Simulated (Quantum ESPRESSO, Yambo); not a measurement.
# A GW chain in Yambo: PbI2 (P-3m1), part 3 of 3

Wanted: ground state, empty states, screening and self-energy for PbI2 (P-3m1).

Quantum ESPRESSO 7.5 and Yambo 5.3.0; PBE and many-body steps on it, plane waves. Known limits of the many-body steps: not at the basis limit; no spin-orbit coupling; coarse k mesh.

So far. Step 3 (Bands along the symmetry lines): The gap is 2.224 eV, as in the run before at this level. Step 4 (Empty states on the mesh, 3×3×2 mesh, 220 bands): On this mesh the gap is 2.224 eV.

## 6. Screening and self-energy, 3×3×2 mesh, 220 bands, screening to 129.3 eV

Now the one-shot GW correction: screening in the RPA, then the self-energy of the levels asked for.

This step: G0W0 on PBE, plane waves, norm-conserving pseudopotentials.

The input, gw1.in:

```
HF_and_locXC
gw0
dyson
ppa
em1d
rim_cut
RandQpts= 1000000
RandGvec= 1 RL
EXXRLvcs= 76 Ry
VXCRLvcs= 304 Ry
Chimod= "HARTREE"
% BndsRnXp
 1 | 220 |
%
NGsBlkXp= 9.5 Ry
% LongDrXp
 1 | 1 | 1 |
%
% GbndRnge
 1 | 220 |
%
DysSolver= "n"
ExtendOut
PPAPntXp= 27.21138 eV
% QPkrange
 2 | 2 | 35 | 38 |
 1 | 1 | 35 | 38 |
%
```

Command:

```sh
$ OMP_NUM_THREADS=1 mpirun -n 4 yambo -F gw1.in -J gw1 -C gw1 > gw1.log
```

The log of the run:

```text
 Yambo, version 5.3.0

 [02] CORE Variables Setup
 =========================

  [... cell, symmetries and grids as in the set-up ...]

  [02.05] Energies & Occupations
  ==============================

  [X] === General ===
  [X] Electronic Temperature                        :  0.000000  0.000000 [eV K]
  [X] Bosonic    Temperature                        :  0.000000  0.000000 [eV K]
  [X] Finite Temperature mode                       : no
  [X] El. density                                   :  0.57432E+24 [cm-3]
  [X] Fermi Level                                   :  6.513593 [eV]

  [X] === Gaps and Widths ===
  [X] Conduction Band Min                           :  2.224238 [eV]
  [X] Valence Band Max                              :  0.000000 [eV]
  [X] Filled Bands                                  :   36
  [X] Empty Bands                                   :   37  220
  [X] Direct Gap                                    :  2.224238 [eV]
  [X] Direct Gap localized at k                     :  2
  [X] Indirect Gap                                  :  2.224238 [eV]
  [X] Indirect Gap between kpts                     :  2  2
  [X] Last valence band width                       :  0.712470 [eV]
  [X] 1st conduction band width                     :  2.091030 [eV]

 [03] Transferred momenta grid and indexing
 ==========================================

 IBZ Q-points                                      :   6
 BZ  Q-points                                      :  18

 K/Q-points units:
 rlu = crystal or reduced units; cc = cartesian coordinates; iku = interal k-units

 Q [1]          [rlu]:  0.000000  0.000000  0.000000
 Q [2]          [rlu]:  0.000000  0.000000 -0.500000
 Q [3]          [rlu]:  0.30842E-17  0.33333       0.0000
 Q [4]          [rlu]:  0.30842E-17  0.33333     -0.50000
 Q [5]          [rlu]:  0.333333  0.333333  0.000000
 Q [6]          [rlu]:  0.333333  0.333333 -0.500000

 [04] Coloumb potential Random Integration (RIM)
 ===============================================

  [04.01] RIM initialization
  ==========================

  * Diagonal components only detected *

  8 x (sBL volume)        :  0.130312 [a.u.]
  sBZ random points       :  1000000
  Points outside the sBZ  :   7994252
  RL volume               :  0.293202 [a.u.]
  Integrated volume       :  0.293413 [a.u.]

  [04.02] RIM integrals
  =====================

  Gamma point sphere radius             :  0.091963 [a.u.]
  Points outside the sphere             :   799529
  [Int_sBZ(q=0) 1/q^2]*(Vol_sBZ)^(-1/3) =:  7.706549
                                 should be <:  7.795600

  Summary of Coulomb integrals for non-metallic bands |Q|[au] RIM/Bare

  Q [1] 0.100000E-4 0.988577 * Q [2] 0.238277 1.019281
  Q [3] 0.280958 1.076476 * Q [4] 0.368393 1.046958
  Q [5] 0.486633 1.027045 * Q [6] 0.541837 1.021640

 [05] Dipoles
 ============

  [05.01] Setup: observables and procedures
  =========================================

  [WARNING] [x,Vnl] slows the Dipoles computation. To neglect it rename the ns.kb_pp file

 [06] Dynamic Dielectric Matrix (PPA)
 ====================================

 [WR./gw1//ndb.pp]---------------------------------------------------------------
  Brillouin Zone Q/K grids (IBZ/BZ)                :   6  18   6  18
  RL vectors                                       :  11295 [WF]
  Coulomb cutoff potential                         : none
  Electronic Temperature                           :  0.000000 [K]
  Bosonic    Temperature                           :  0.000000 [K]
  PPA    diel. fun.  energies                      : Perdew, Burke & Ernzerhof(X)+Perdew, Burke & Ernzerhof(C)
  wavefunctions                                    : Perdew, Burke & Ernzerhof(X)+Perdew, Burke & Ernzerhof(C)
  Global Gauge                                     : length
  X matrix size                                    :   451
  X band range                                     :    1  220
  X e/h energy range                               : -1.000000 -1.000000 [eV]
  X Time ordering                                  : R
  X Hxc Kernel                                     : HARTREE
  X Drude frequency                                :  0.000000  0.000000
  X poles                                          :  100.0000 [o/o]
  RL vectors in the sum                            :  11295
  [r,Vnl] included                                 : yes
  Field direction                                  :  0.577350E-5  0.577350E-5  0.577350E-5
  BZ energy Double Grid                            : no
  BZ energy DbGd points                            : 0
  BZ Q point size factor                           : -1.000000
  X Optical Averaged directions                    : none

 [07] Local Exchange-Correlation + Non-Local Fock
 ================================================

 [VXC] Plane waves :   75703
 [EXS] Plane waves :   9487

 QP @ state[ 1 ] K range:  1  2
 QP @ state[ 1 ] b range:   35   38

 [xc] Functional : Perdew, Burke & Ernzerhof(X)+Perdew, Burke & Ernzerhof(C)
 [xc] LIBXC used to calculate xc functional
  PP Number of Atomic Species                      :  2
  NLCC RL compoments                               :   75703
  PP Number of Atomic Species                      :  2
  NLCC RL compoments                               :   75703

 [xc] E_xc :  -59.59089 [Ha]
      E_xc :  -119.1818 [Ry]

  Local XC kind (lXC) : Perdew, Burke & Ernzerhof(X)+Perdew, Burke & Ernzerhof(C)
  Non-Local XC kind (nlXC) : Hartree-Fock

  Corrections @ K [1] :  [eV]
 <35|nlXC|35> = -16.16708 -0.43964E-17 <35|lXC|35> = -13.43631  0.56645E-15
 <36|nlXC|36> = -16.02942  0.14823E-16 <36|lXC|36> = -13.52799  0.37763E-15
 <37|nlXC|37> = -6.517326 -0.33591E-17 <37|lXC|37> = -10.16611  0.18882E-15
 <38|nlXC|38> = -7.361508  0.21165E-17 <38|lXC|38> = -11.22060  0.47204E-16

  Corrections @ K [2] :  [eV]
 <35|nlXC|35> = -16.25762 -0.83207E-17 <35|lXC|35> = -13.60972 -0.48311E-16
 <36|nlXC|36> = -15.75399  0.79596E-17 <36|lXC|36> = -13.92870 -0.94408E-16
 <37|nlXC|37> = -6.330308 -0.39907E-18 <37|lXC|37> = -9.980964 -0.23602E-16
 <38|nlXC|38> = -7.168851  0.94863E-17 <38|lXC|38> = -10.94681 -0.47204E-16

 [08] Dyson equation: Newton solver
 ==================================

  [08.01] G0W0 (W PPA)
  ====================

  [  GW  ] Bands range     :    1  220
  [GW/PPA] G damping       :  0.100000 [eV]

  QP @ state[ 1 ] K range:  1  2
  QP @ state[ 1 ] b range:   35   38

   Sc/G bands                                       :    1  220
   Sc/G damping                                     :  0.100000 ev
   Sc bands terminator                              : no
   Sx RL components                                 :   9487

   QP @ state[ 1 ] K range                          :  1  2
   QP @ state[ 1 ] b range                          :   35   38
   GF energies kind                                 : Perdew, Burke & Ernzerhof(X)+Perdew, Burke & Ernzerhof(C)
   GF WF`s kind                                     : Perdew, Burke & Ernzerhof(X)+Perdew, Burke & Ernzerhof(C)
   Xs energies kind                                 : Perdew, Burke & Ernzerhof(X)+Perdew, Burke & Ernzerhof(C)
   Xs WF`s kind                                     : Perdew, Burke & Ernzerhof(X)+Perdew, Burke & Ernzerhof(C)

 [11] Game Over & Game summary
```

This step gave:

```yaml
g0w0_gap_on_the_points_computed: 3.052 eV
starting_gap_on_the_mesh: 2.224 eV
k_of_the_valence_top: 0, 0, -0.5
k_of_the_conduction_bottom: 0, 0, -0.5
least_direct_g0w0_gap_on_the_computed_points: 3.052 eV
z_at_the_valence_top: 0.8041
z_at_the_conduction_bottom: 0.8246
```

The gap on the mesh goes from 2.22 eV to 3.05 eV, a correction of +0.83 eV.

Limits: finite bands, cutoff and mesh; no spin-orbit coupling; coarse k mesh. v1 is the top filled band, c1 the lowest empty one. Levels before and after the correction, in eV, zero at the valence-band top of each column:

```
           conduction bottom  valence top
Kohn-Sham               2.22         0.00
     G0W0               3.05         0.00
```

```
                   level  energy (eV)
Kohn-Sham  (0 0 -0.5) v2       -0.757
Kohn-Sham  (0 0 -0.5) v1        0.000
Kohn-Sham  (0 0 -0.5) c1        2.224
Kohn-Sham  (0 0 -0.5) c2        3.181
     G0W0  (0 0 -0.5) v2       -0.939
     G0W0  (0 0 -0.5) v1        0.000
     G0W0  (0 0 -0.5) c1        3.052
     G0W0  (0 0 -0.5) c2        4.136
```

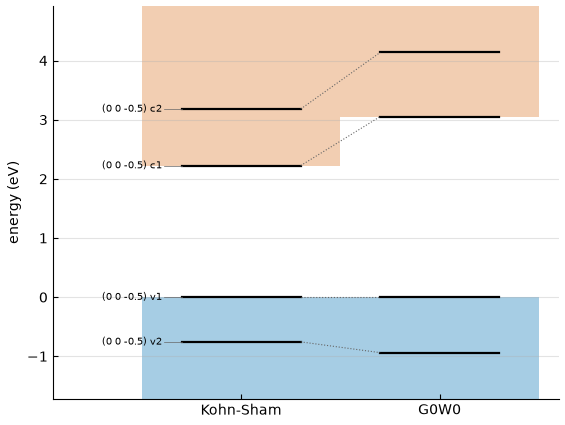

Levels before and after the correction. Shaded: valence and conduction bands.

## 7. Where the time went

Times are wall times on the hardware named with each run, good to a factor of about two.

```
                          step     time  memory (GiB)
                  ground state     35 s           0.6
bands along the symmetry lines     24 s          0.43
      empty states on the mesh     50 s          0.96
```

## 8. Results

| Property | Result |
| --- | --- |
| PBE gap | 2.22 eV, direct |
| G0W0 gap on the mesh | 3.05 eV |
| GW settings | 3×3×2 mesh, 220 bands, screening to 129.3 eV, Godby-Needs plasmon pole |
| known limits | not at the basis limit; no spin-orbit coupling; coarse k mesh |

G0W0 moves the gap on the mesh from 2.22 eV to 3.05 eV (+0.83 eV), with Z of 0.80 and 0.82 at the edges. Only 2 of the mesh's irreducible points were corrected, so a valley elsewhere could overtake. The dearest step here is «screening and self-energy». Bands and cutoff are finite, so the gap is not at the basis limit. The miss can reach some tenths of an eV and take either sign; the mesh is an error of its own. In the G0W0 run levels were corrected at 2 k points alone, so a gap called «on the mesh» is the least over those, and an edge elsewhere would be missed. The 3×3×2 mesh is coarse for this cell, which bears on the long-range parts of exchange and screening. Where an edge is built on 6p states of lead, bismuth or thallium, scalar-relativistic gaps usually stand too wide, by a few tenths to over one eV. The many-body steps are scalar-relativistic: spin-orbit coupling is not in them.

[Paths, hosts, dates, memory and timing lines, banners, echoed tables and standing remarks are left out of the program output.]

[Logs are printed without paths, hosts, clocks, repeated set-up lines and the standing remarks that a program may print on its own settings, such as how far it seeks lower states.]

[Runs of the session that timed out or met a known fault of the program may be left out.]

[Hosts, paths, dates, database ids (printed as entryN), source tags and the programs' standing remarks are cut or masked in the printed files.]
